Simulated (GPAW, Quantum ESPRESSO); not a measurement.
# TiAg (P4/mmm): the Ti K absorption edge, part 2 of 4

Aim: the Ti K edge of TiAg (P4/mmm) by two routes, a Lanczos recursion (XSpectra) and a sum over empty bands (GPAW), to see which features are robust.

Quantum ESPRESSO 7.5 and GPAW 26.7.0; core-hole supercells, plane-wave PAW LDA.

So far. Step 2 (Ground state of the crystal (Quantum ESPRESSO)): The mesh shows no gap, so the system is treated as a metal and the core electron is put at the Fermi level (neutral cell). Step 3 (Spectrum without a core hole, Ti atom 2 (Quantum …): Main maxima below 30 eV (height): 0.3 eV (0.53), 4.6 eV (0.55), 12.9 eV (1.60), 13.8 eV (1.53), 19.1 eV (1.93), 20.9 eV (1.20), 23.1 eV (1.25) and 24.6 eV (1.15). A K edge sees empty p states.

**6. The atom with a core hole (Quantum ESPRESSO)**

Level of this step: all-electron atom with a core hole and its PAW potential, LDA, scalar-relativistic (Quantum ESPRESSO).

The final state has one core electron fewer, so a PAW data set is made for an atom with that hole.

Ti.lda-nx-kjpaw-1sch.ld1.in reads:

```
&input
   title='Ti', zed=22., rel=1, iswitch=3, dft='PZ',
   config='1s1 2s2 2p6 3s2 3p6 4s2 4p0 3d3'
/
&inputp
   file_pseudopw='Ti.lda-nx-kjpaw-1sch.UPF', author='',
   lpaw=.true.,
   pseudotype=3,
   lloc=-1,
   rcloc=2.55,
   which_augfun='PSQ',
   rmatch_augfun_nc=.true.,
   nlcc=.true.,
   new_core_ps=.true.,
   rcore=1.3,
   tm=.true.,
   zval=5,
   lgipaw_reconstruction=.true., use_paw_as_gipaw=.true.
/
6
4S  1  0  2.00  0.00  2.00  2.75  0.0
4S  1  0  0.00  3.00  2.00  2.75  0.0
4P  2  1  0.00  0.00  2.00  2.75  0.0
4P  2  1  0.00  3.00  2.00  2.75  0.0
3D  3  2  3.00  0.00  1.20  2.30  0.0
3D  3  2  0.00  0.30  1.20  2.30  0.0
```

On the command line:

```bash
ld1.x < Ti.lda-nx-kjpaw-1sch.ld1.in > Ti.lda-nx-kjpaw-1sch.ld1.out
```

Log:

```text
     [... banner and references ...]
PAW data will be used for GIPAW calculation
     --------------------------- All-electron run ----------------------------

     Ti
     scalar relativistic calculation

     atomic number is 22.00
     dft =PZ   lsd =0 sic =0 latt =0  beta=0.20 tr2=1.0E-14
     Exchange-correlation= PZ
                           (   1   1   0   0   0   0   0)
     mesh =1177 r(mesh) = 100.37945 a.u. xmin = -7.00 dx = 0.01250
     1 Ry =  13.60569312 eV, c = 137.03599908

     n l     nl                  e(Ry)          e(Ha)          e(eV)
     1 0     1S 1( 1.00)      -374.7178      -187.3589     -5098.2948
     2 0     2S 1( 2.00)       -42.9237       -21.4619      -584.0067
     2 1     2P 1( 6.00)       -36.8948       -18.4474      -501.9799
[...]
final scf error:  6.8E-15 reached in  33 iterations

     Etot =   -1338.010109 Ry,    -669.005054 Ha,  -18204.554937 eV

     Ekin =    1346.381453 Ry,     673.190727 Ha,   18318.452881 eV
     Encl =   -3262.443540 Ry,   -1631.221770 Ha,  -44387.805635 eV
     Eh   =     646.983832 Ry,     323.491916 Ha,    8802.663471 eV
     Exc  =     -68.931854 Ry,     -34.465927 Ha,    -937.865654 eV

     normalization and overlap integrals

     s(1S/1S) =  1.000000  <r> =   0.0688  <r2> =    0.0063  r(max) =   0.0455
     s(1S/2S) = -0.002286
     s(1S/3S) = -0.000832
     s(1S/4S) = -0.000225
     s(2S/2S) =  1.000000  <r> =   0.3148  <r2> =    0.1171  r(max) =   0.2616
[...]
s(2P/2P) =  1.000000  <r> =   0.2756  <r2> =    0.0935  r(max) =   0.2089
     s(2P/3P) = -0.000380
     s(2P/4P) = -0.000075
     s(3S/3S) =  1.000000  <r> =   0.9657  <r2> =    1.0774  r(max) =   0.8365
[...]
Ekin =    1346.381453 Ry,     673.190727 Ha,   18318.452881 eV
     Encl =   -3262.443540 Ry,   -1631.221770 Ha,  -44387.805635 eV
     Eh   =     646.983832 Ry,     323.491916 Ha,    8802.663471 eV
     Exc  =     -68.931854 Ry,     -34.465927 Ha,    -937.865654 eV

     normalization and overlap integrals

[...]
s(2S/4S) = -0.000126
     s(2P/2P) =  1.000000  <r> =   0.2756  <r2> =    0.0935  r(max) =   0.2089
     s(2P/3P) = -0.000380
     s(2P/4P) = -0.000075
     s(3S/3S) =  1.000000  <r> =   0.9657  <r2> =    1.0774  r(max) =   0.8365
     s(3S/4S) = -0.000071
     s(3P/3P) =  1.000000  <r> =   1.0196  <r2> =    1.2276  r(max) =   0.8470
     s(3P/4P) = -0.000044
     s(4S/4S) =  1.000000  <r> =   3.3753  <r2> =   13.1721  r(max) =   2.7772
     s(4P/4P) =  1.000000  <r> =   4.6040  <r2> =   25.0284  r(max) =   3.6563
     s(3D/3D) =  1.000000  <r> =   1.4254  <r2> =    2.7477  r(max) =   0.8794

     ------------------------ End of All-electron run ------------------------

     ---------------------- Testing the pseudopotential ----------------------

     Ti
     scalar relativistic calculation

     atomic number is 22.00   valence charge is  5.00
     dft = SLA  PZ   NOGX NOGC   lsd =0 sic =0 latt =0  beta=0.20 tr2=1.0E-14
     mesh =1177 r(mesh) = 100.37945 xmin = -7.00 dx = 0.01250

     n l     nl             e AE (Ry)        e PS (Ry)    De AE-PS (Ry)
[...]
2 1     4P   1( 0.00)       -0.11621       -0.11621       -0.00000
     3 2     3D   1( 3.00)       -0.41875       -0.41875        0.00000

     eps = 3.2E-18  iter =  4

     Etot =   -1338.010109 Ry,    -669.005054 Ha,  -18204.554937 eV
     Etotps =   -75.760071 Ry,     -37.880035 Ha,   -1030.768272 eV

     Ekin =      31.303198 Ry,      15.651599 Ha,     425.901701 eV
     Encl =     -49.203353 Ry,     -24.601676 Ha,    -669.445716 eV
     Ehrt =      11.071937 Ry,       5.535969 Ha,     150.641378 eV
     Ecxc =     -68.931853 Ry,     -34.465926 Ha,    -937.865634 eV
     (Ecc =     -16.136390 Ry,      -8.068195 Ha,    -219.546775 eV)

     ---------------------- End of pseudopotential test ----------------------
```

Run time: 0.74 s. Hardware: 1 MPI rank of Arm Neoverse V1, shared host; peak memory 0.16 GiB.

Removing the core electron and adding it to the valence shell costs the free atom 4972.0 eV.

**7. Supercell with XCH, Ti atom 2 (Quantum ESPRESSO)**

The holes are 5.8 Å apart. The excited electron is kept in the cell, where it fills the lowest empty states and screens the hole.

scf.in reads:

```
&control
   calculation='scf', prefix='x', pseudo_dir='../pp', outdir='tmp', tprnfor=.true.
/
&system
   ibrav=0, nat=8, ntyp=3, nbnd=38
   ecutwfc=45, ecutrho=310
   occupations='smearing', smearing='mv', degauss=0.015
/
&electrons
   conv_thr=8.0e-08, electron_maxstep=120
   mixing_beta=0.5
/
ATOMIC_SPECIES
Ag 1.0 Ag.lda-n-kjpaw.UPF
Ti0 1.0 Ti.lda-nx-kjpaw-1sch.UPF
Ti 1.0 Ti.lda-nx-kjpaw.UPF
CELL_PARAMETERS angstrom
  2.90200000 2.90200000 4.07700000
  -2.90200000 2.90200000 -4.07700000
  -2.90200000 2.90200000 4.07700000
ATOMIC_POSITIONS crystal
Ag   0.00000000 0.00000000 0.00000000
Ag   0.50000000 0.50000000 0.00000000
Ag   0.00000000 0.50000000 0.50000000
Ag   0.50000000 0.00000000 0.50000000
Ti0  0.50000000 0.00000000 0.00000000
Ti   0.00000000 0.50000000 0.00000000
Ti   0.50000000 0.50000000 0.50000000
Ti   0.00000000 0.00000000 0.50000000
K_POINTS automatic
6 6 6 0 0 0
```

On the command line:

```bash
OMP_NUM_THREADS=1 mpirun --oversubscribe --bind-to none -np 4 pw.x -nk 4 -in scf.in > scf.out
```

Log:

```text
     [... banner and references ...]
[banner, memory and clock lines left out]
using ibrav=0 with symmetry is DISCOURAGED, use correct ibrav instead

     G-vector sticks info

     bravais-lattice index     =            0
     lattice parameter (alat)  =      10.9319  a.u.
     unit-cell volume          =     926.8130 (a.u.)^3
     number of atoms/cell      =            8
     number of atomic types    =            3
     number of electrons       =        61.00
     number of Kohn-Sham states=           38
     kinetic-energy cutoff     =      45.0000  Ry
     charge density cutoff     =     310.0000  Ry
     scf convergence threshold =      8.0E-08
     mixing beta               =       0.5000
     number of iterations used =            8  plain     mixing
     Exchange-correlation= SLA  PZ   NOGX NOGC
                           (   1   1   0   0   0   0   0)

     celldm(1)=  10.931888  celldm(2)=   0.000000  celldm(3)=   0.000000
     celldm(4)=   0.000000  celldm(5)=   0.000000  celldm(6)=   0.000000

     crystal axes: (cart. coord. in units of alat)
               a(1) = (   0.501650   0.501650   0.704765 )
               a(2) = (  -0.501650   0.501650  -0.704765 )
               a(3) = (  -0.501650   0.501650   0.704765 )

     reciprocal axes: (cart. coord. in units 2 pi/alat)
               b(1) = (  0.996710  0.996710 -0.000000 )
               b(2) = ( -0.000000  0.996710 -0.709456 )
               b(3) = ( -0.996710  0.000000  0.709456 )

     PseudoPot. #1 for Ag:     Pseudo is Projector augmented-wave + core cor, Zval = 11.0

     PseudoPot. #2 for Ti:     Pseudo is Projector augmented-wave + core cor, Zval =  5.0

[...]
estimated scf accuracy    <       0.00000050 Ry

     iteration # 33     ecut=    45.00 Ry     beta= 0.50
     Davidson diagonalization with overlap
     ethr =  8.14E-10,  avg # of iterations =  5.8

     End of self-consistent calculation

          k = 0.0000 0.0000 0.0000 (  4685 PWs)   bands (ev):

     2.9883   4.0065   4.2327   4.2880   4.2931   4.4007   4.4652   4.4652
     4.6615   4.6615   5.1139   5.6527   5.6527   5.7969   5.7969   5.8715
     5.8715   5.9306   5.9592   6.4761   7.1585   8.9241   8.9241   9.4981
     9.6743   9.8875   9.8967   9.9348   9.9679  10.1130  10.4041  10.4041
    11.4337  11.4337  11.6426  11.8339  12.0575  12.1556

     [... bands of 29 further k-points ...]

     the Fermi energy is    10.2777 ev

!    total energy              =   -1709.84976144 Ry
     total all-electron energy =    -48940.721546 Ry
     estimated scf accuracy    <       0.00000004 Ry
     smearing contrib. (-TS)   =      -0.00093896 Ry
     internal energy E=F+TS    =   -1709.84882248 Ry

     The total energy is F=E-TS. E is the sum of the following terms:
     one-electron contribution =     -20.29976475 Ry
     hartree contribution      =      83.21601207 Ry
     xc contribution           =    -170.58109615 Ry
     ewald contribution        =    -302.45787985 Ry
     one-center paw contrib.   =   -1299.72609381 Ry

     convergence has been achieved in  33 iterations

     Forces acting on atoms (cartesian axes, Ry/au):

     atom    1 type  1   force =     0.00000000    0.00000000    0.00000000
     atom    2 type  1   force =     0.00000000    0.00000000   -0.00000000
     atom    3 type  1   force =     0.00000000    0.00000000   -0.00000000
[...]
atom    7 type  3   force =     0.00000000    0.00000000    0.00000000
     atom    8 type  3   force =    -0.00000000   -0.00000000    0.00000000

     Total force =     0.000000     Total SCF correction =     0.000000

     XML data file, charge density, pseudopotentials, collected wavefunctions
```

Elapsed: 2 min, on 4 MPI ranks; peak memory 0.2 GiB; 8 min of CPU time.

Energy with the hole: -665872.439 eV, cores included.

**8. Spectrum with XCH, Ti atom 2 (Quantum ESPRESSO)**

The Lanczos recursion gives the spectrum without computing empty bands; each polarisation needs a run of its own on the full k mesh. xe0 is set between filled and empty states, and states below it are cut, here at the Fermi level, which holds the excited electron. The file of filecore holds the core orbital, taken from the hole-free data set.

xspectra.in reads:

```
&input_xspectra
   calculation='xanes_dipole', edge='K'
   prefix='x', outdir='tmp', xiabs=2, xe0=10.2777
   xonly_plot=.false., x_save_file='xanes.sav'
   xniter=3000, xcheck_conv=20, xerror=0.005
   xcoordcrys=.false., xepsilon(1)=1, xepsilon(2)=0, xepsilon(3)=0
/
&plot
   xnepoint=352, xemin=-10, xemax=45, terminator=.true., cut_occ_states=.true.
   xgamma=0.47
/
&pseudos
   filecore='../Ti.wfc'
/
&cut_occ
   cut_desmooth=0.1, cut_stepl=0.05, cut_stepu=0.05, cut_ierror=1e-5
/
6 6 6 0 0 0
```

xspectra_1.in, as its differences from xspectra.in of step 8:

```diff
@@ -5,3 +5,3 @@
    xniter=3000, xcheck_conv=20, xerror=0.005
-   xcoordcrys=.false., xepsilon(1)=1, xepsilon(2)=0, xepsilon(3)=0
+   xcoordcrys=.false., xepsilon(1)=0, xepsilon(2)=0, xepsilon(3)=1
 /
```

On the command line:

```bash
OMP_NUM_THREADS=1 mpirun --oversubscribe --bind-to none -np 4 xspectra.x -nk 4 -in xspectra.in > xspectra.out
```

Log:

```text
     [... banner and references ...]
Reading input_file

     calculation: xanes_dipole

     xepsilon  [cartesian coordinates]:   1.000000   0.000000   0.000000

     xonly_plot: FALSE
        => complete calculation: Lanczos + spectrum plot

     filecore (core-wavefunction file): ../Ti.wfc

     main plot parameters:
        cut_occ_states: TRUE
        gamma_mode:  constant
        -> using xgamma [eV]:  0.47
        xemin [eV]: -10.00
        xemax [eV]:  45.00
        xnepoint:  352
        xe0 [eV]:  10.277700 (energy zero read in input file)

     WARNING: variable ef_r is obsolete

                      Reading SCF save directory: x.save

     tmp/x.save/

     Exchange-correlation= PZ
                           (   1   1   0   0   0   0   0)

     G-vector sticks info

                           Getting the Fermi energy

     From SCF save directory:
        ehomo [eV]:   10.6372 (highest occupied level)
        elumo [eV]:   10.6558 (lowest occupied level)
        ef    [eV]:   10.6372

     -> ef (in eV) will be written in x_save_file

                           Energy zero of the spectrum

     -> ef will NOT be used as energy zero of the spectrum
       (because xe0 read in input file)

     G-vector sticks info

     bravais-lattice index     =            0
     lattice parameter (alat)  =      10.9319  a.u.
     unit-cell volume          =     926.8130 (a.u.)^3
     number of atoms/cell      =            8
     number of atomic types    =            3
     number of electrons       =        61.00
     number of Kohn-Sham states=           38
     kinetic-energy cutoff     =      45.0000  Ry
     charge density cutoff     =     310.0000  Ry
     Exchange-correlation= PZ
                           (   1   1   0   0   0   0   0)

     celldm(1)=  10.931888  celldm(2)=   0.000000  celldm(3)=   0.000000
     celldm(4)=   0.000000  celldm(5)=   0.000000  celldm(6)=   0.000000

     crystal axes: (cart. coord. in units of alat)
               a(1) = (   0.501650   0.501650   0.704765 )
               a(2) = (  -0.501650   0.501650  -0.704765 )
               a(3) = (  -0.501650   0.501650   0.704765 )

     reciprocal axes: (cart. coord. in units 2 pi/alat)
               b(1) = (  0.996710  0.996710 -0.000000 )
               b(2) = ( -0.000000  0.996710 -0.709456 )
               b(3) = ( -0.996710  0.000000  0.709456 )

     PseudoPot. #1 for Ag:     Pseudo is Projector augmented-wave + core cor, Zval = 11.0

     PseudoPot. #2 for Ti:     Pseudo is Projector augmented-wave + core cor, Zval =  5.0

     PseudoPot. #3 for Ti:     Pseudo is Projector augmented-wave + core cor, Zval =  4.0

     atomic species   valence    mass     pseudopotential
     Ag               11.00     1.00000     Ag( 1.00)
     Ti0               5.00     1.00000     Ti( 1.00)
     Ti                4.00     1.00000     Ti( 1.00)

     16 Sym. Ops., with inversion, found

   Cartesian axes

     site n.     atom                  positions (alat units)
         1        Ag     tau(   1) = (   0.0000000   0.0000000   0.0000000  )
         2        Ag     tau(   2) = (   0.0000000   0.5016503   0.0000000  )
         3        Ag     tau(   3) = (  -0.5016503   0.5016503   0.0000000  )
         4        Ag     tau(   4) = (   0.0000000   0.5016503   0.7047651  )
         5        Ti0    tau(   5) = (   0.2508252   0.2508252   0.3523826  )
         6        Ti     tau(   6) = (  -0.2508252   0.2508252  -0.3523826  )
         7        Ti     tau(   7) = (  -0.2508252   0.7524755   0.3523826  )
         8        Ti     tau(   8) = (  -0.2508252   0.2508252   0.3523826  )

     number of k points=   216  Marzari-Vanderbilt smearing, width (Ry)=  0.0150

     Number of k-points >= 100: set verbosity='high' to print them.

     Dense  grid:    85419 G-vectors     FFT dimensions: (  64,  64,  64)

     Smooth grid:    37877 G-vectors     FFT dimensions: (  48,  48,  48)

     The potential is recalculated from file :
     tmp/x.save/charge-density

     Starting wfcs are   72 atomic wfcs
     Checking if some PAW data can be deallocated...

               Reading core wavefunction file for the absorbing atom

     ../Ti.wfc successfully read

                              Attributing the PAW radii
                     for the absorbing atom [units: Bohr radius]

        PAW proj 1: r_paw(l= 0)= 4.12  (1.5*r_cut)
        PAW proj 2: r_paw(l= 0)= 4.12  (1.5*r_cut)
        PAW proj 3: r_paw(l= 1)= 4.12  (1.5*r_cut)
        PAW proj 4: r_paw(l= 1)= 4.12  (1.5*r_cut)
        PAW proj 5: r_paw(l= 2)= 3.45  (1.5*r_cut)
        PAW proj 6: r_paw(l= 2)= 3.45  (1.5*r_cut)

        NB: The calculation will not necessary use all these r_paw values.
            - For a edge in the electric-dipole approximation,
              only the r_paw(l=1) values are used.
            - For a K edge in the electric-quadrupole approximation,
              only the r_paw(l=2) values are used.

            - For a L2 or L3 edge in the electric-quadrupole approximation,

              all projectors (s, p and d) are used.

                          Starting XANES calculation
                     in the electric dipole approximation

     Method of calculation based on the Lanczos recursion algorithm
        - STEP 1: Construction of a kpoint-dependent Lanczos basis,
          in which the Hamiltonian is tridiagonal (each 'iter'
          corresponds to the calculation of one more Lanczos vector)
        - STEP 2: Calculation of the cross-section as a continued fraction
          averaged over the k-points.

     ... Begin STEP 1 ...

        Radial transition matrix element(s) used in the calculation of the
        initial vector of the Lanczos basis (|tilde{phi}_abs> normalized)
        | For PAW proj. (l=1) #1: radial matrix element =   0.005710984
        | For PAW proj. (l=1) #2: radial matrix element =   0.009600194

NB: the    54 k-point are not all listed below because npool=  4
        |-------------------------------------------------------------
        ! k-point #     1:  ( 0.0000,  0.0000,  0.0000),  0.0093,   1
        |-------------------------------------------------------------
 okvan= T
        |   Norm of the initial Lanczos vector: 0.69697661E-02
        |   Estimated error at iter     20:   1.00756191
        |   Estimated error at iter     40:   0.73274286
        |   Estimated error at iter     60:   0.36270986
        |   Estimated error at iter     80:   0.04612343
        |   Estimated error at iter    100:   0.03091100
        !   => CONVERGED at iter    120 with error=  0.00336611
        |-------------------------------------------------------------
        ! k-point #     2:  (-0.1661,  0.0000,  0.1182),  0.0093,   1
        |-------------------------------------------------------------
 okvan= T
        |   Norm of the initial Lanczos vector: 0.69698139E-02
[...]
!   => CONVERGED at iter    360 with error=  0.00330225
        |-------------------------------------------------------------
     [... 51 further k-points ...]
        ! k-point #    54:  (-0.6645,  0.4984,  0.3547),  0.0093,   1
        |-------------------------------------------------------------
 okvan= T
        |   Norm of the initial Lanczos vector: 0.69698808E-02
[...]
|   Estimated error at iter    240:   0.02452741
        |   Estimated error at iter    260:   0.01508136
        |   Estimated error at iter    280:   0.00893942
        !   => CONVERGED at iter    300 with error=  0.00428842

     Results of STEP 1 successfully written in x_save_file
     x_save_file name:
     ->  xanes.sav
     x_save_file version:  2

     ... End STEP 1 ...

     ... Begin STEP 2 ...

     The spectrum is calculated using the following parameters:
        xe0 [eV]:   10.2777
        the occupied states are elimintate from the spectrum
        xemin [eV]: -10.00
        xemax [eV]:  45.00
        xnepoint:  352
        constant broadening parameter [eV]:    0.470
        Core level energy [eV]:  -4966.
         (from electron binding energy of neutral atoms in X-ray data booklet)

     Cross-section successfully written in xanes.dat

     ... End STEP 2 ...

                                END JOB XSpectra
```

The job ended after 3.3 min (4 MPI ranks; peak memory 0.15 GiB; 13 min of CPU time).

The Ti K spectrum, Ti atom 2, excited-electron core hole (neutral cell) (energy from the energy zero of the input (xe0, at the border of filled and empty states); intensity scaled to a mean of 1 over the first 20 eV; the points at xe0, where the cut of filled states can leave a spike, are interpolated; polarised curves are means over the symmetry-equivalent atoms):

| E (eV) | isotropic | ε ⊥ c | ε ∥ c |
| --- | --- | --- | --- |
| -2.0 | 0.05 | 0.05 | 0.04 |
| -0.5 | 0.15 | 0.18 | 0.09 |
| 1.0 | 0.35 | 0.43 | 0.19 |
| 2.5 | 0.45 | 0.48 | 0.40 |
| 4.0 | 0.54 | 0.47 | 0.69 |
| 5.5 | 0.48 | 0.45 | 0.55 |
| 7.0 | 0.64 | 0.63 | 0.67 |
| 8.5 | 0.91 | 0.87 | 0.98 |
| 10.0 | 1.14 | 1.12 | 1.18 |
| 11.5 | 1.37 | 1.36 | 1.40 |
| 13.0 | 1.54 | 1.50 | 1.62 |
| 14.5 | 1.34 | 1.34 | 1.34 |
| 16.0 | 1.05 | 1.04 | 1.06 |
| 17.5 | 1.30 | 1.30 | 1.32 |
| 19.0 | 1.77 | 1.74 | 1.83 |
| 20.5 | 1.09 | 1.05 | 1.17 |
| 22.0 | 1.25 | 1.24 | 1.28 |
| 23.5 | 1.12 | 1.18 | 1.02 |
| 25.0 | 1.00 | 0.99 | 1.02 |
| 26.5 | 0.95 | 0.96 | 0.92 |
| 28.0 | 1.07 | 1.08 | 1.04 |
| 29.5 | 0.95 | 0.95 | 0.96 |
| 31.0 | 1.07 | 1.11 | 1.00 |

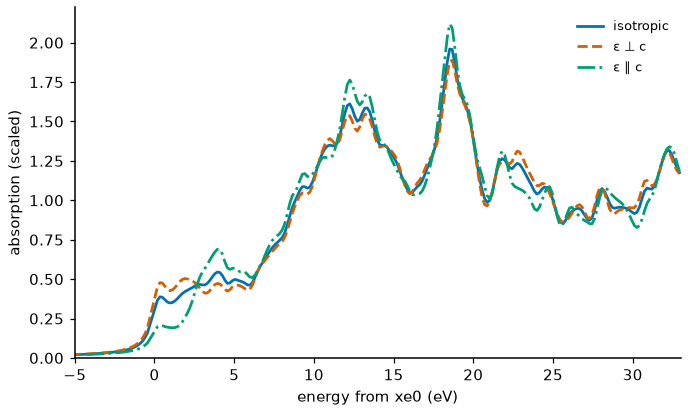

The Ti K edge, Ti atom 2, excited-electron core hole (neutral cell): main maxima at 12.3, 13.3 and 18.5 eV.

Main maxima below 30 eV (height): 3.9 eV (0.54), 12.3 eV (1.61), 13.3 eV (1.59), 18.5 eV (1.96), 21.8 eV (1.26), 22.7 eV (1.23) and 24.5 eV (1.08). 

The total-energy difference is 4970.99 eV. One term is added: -22.68 eV, since the hole is spin-paired here and a spin-polarised one costs that much less in the free atom (computed apart). The photon energy is then 4948.31 eV. The tabulated edge of the element is 4966 eV. The functional leaves an error in such absolute values: in the free atom LDA prices this hole 13.2 eV below PBE (computed apart), and PBE is itself good to a few eV.

(Part 2 of 4 ends here.)

[Banner, clock and machine lines of the logs are left out without a mark of their own.]

[Logs are printed without paths, hosts, clocks, repeated set-up lines and the standing remarks that a program may print on its own settings, such as how far it seeks lower states.]

[Hosts, paths, dates, database ids (printed as entryN), source tags and the programs' standing remarks are cut or masked in the printed files.]

[Lists of maxima count a maximum above −3 eV only where it reaches 4 % of the highest in the window and stands out from its surroundings by 2 % of it (1.5 % where it reaches 55 %); shoulders and weaker maxima are passed over, and of the rest the first, up to two pre-edge ones and the few strongest are named.]
